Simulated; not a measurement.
# In on the Mg site in MgIn₂S₄: how the atoms around it move

In on the Mg site in MgIn₂S₄, a crystal with space group Fd3̄m: neutral, in a supercell of 56 atoms whose total spin moment was set to 1 μB. The atoms were relaxed with PBEsol.

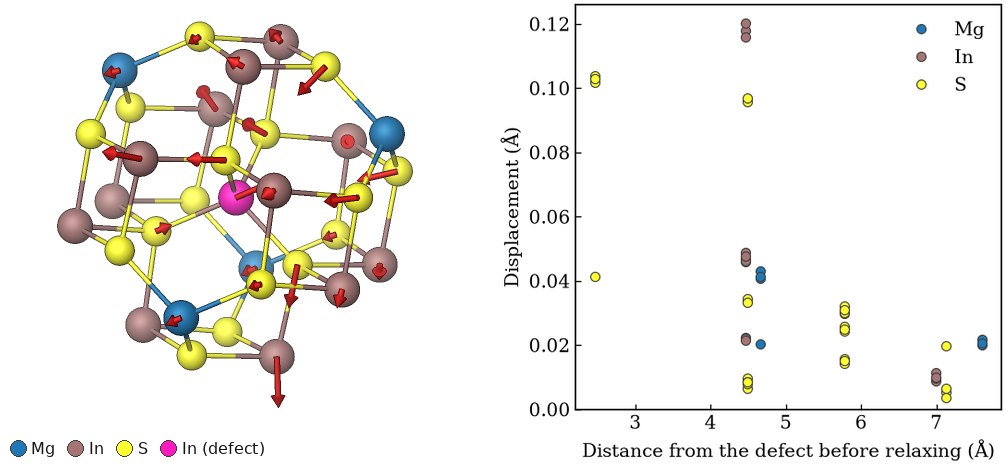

Left: the surroundings of the defect before relaxing, with arrows 12 times as long as the displacements. Right: how far each other atom moves.

The nearest neighbours of the In atom are four S. Their distance from it grows from 2.47 to 2.50 Å on average. They don't all do so alike: afterwards they lie between 2.49 and 2.55 Å away. In itself leaves the site's centre by 0.13 Å. The largest displacement of another atom is 0.12 Å; beyond 5.4 Å, half the shortest distance between a defect and its periodic image, no atom moves by more than 0.04 Å.

The run (relaxation of atoms, PBEsol, spin-polarised, Mg7In17S32, 56 atoms, k-mesh 1×1×1, cutoff 420 eV) took 3.7 min on 4 threads of Arm Neoverse V1, shared host.
